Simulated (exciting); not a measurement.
The O K edge of atom 5 in Mg3ZnO4, space group Pm-3m, with 1 Zn at 2.14 Å, 3 Mg at 2.14 Å, 1 Zn at 2.14 Å and 1 Mg at 2.14 Å (octahedral, site symmetry 4/mmm), was computed at 2 levels: exchange and screened direct term (singlet BSE) and independent particles. Common settings: exciting, all-electron LAPW+lo, LDA, 4×4×4 shifted k points, 28 conduction bands, |G+q| up to 3 bohr⁻¹, full RPA screening with nempty = 55, Lorentzian half width 0.45 eV.

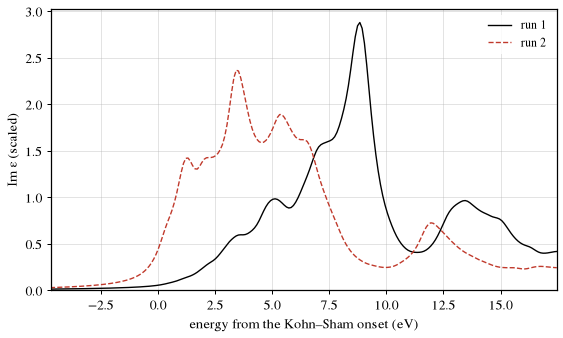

Energy from the Kohn–Sham onset, core level to the lowest empty state found on the meshes used; all runs on one relative scale.

**Question.** Which run is which, and why?

Run 1: independent particles; highest local maximum in the window at 8.8 eV. Run 2: exchange and screened direct term (singlet BSE); highest local maximum in the window at 3.4 eV. The attractive direct term pulls weight down: the curves pass 0.36 at 2.6 and -0.1 eV in the order of the runs. Fine structure above the first lines is partly noise of the 64-point mesh.

Wall times of the underlying runs (exciting, LDA, LAPW, Mg3ZnO4, 8 atoms), on shared hosts:

| run | k-mesh | empty bands | hardware | wall time |
| --- | --- | --- | --- | --- |
| SCF | 3×3×3 | – | 4 MPI ranks of Intel Xeon at 2.70GHz | 50 s |
| core-level BSE, from stored matrix elements | 4×4×4 | 28 | 4 MPI ranks of Intel Xeon at 2.70GHz | 20 min |
| independent-particle core spectrum, from stored matrix elements | 4×4×4 | 28 | 4 threads of Intel Xeon at 2.70GHz | 3 s |

Each time is that of one step. Some steps read the files of earlier runs, which need not all be listed here.

[Hosts, paths, dates, database ids (printed as entryN), source tags and the programs' standing remarks are cut or masked in the printed files.]
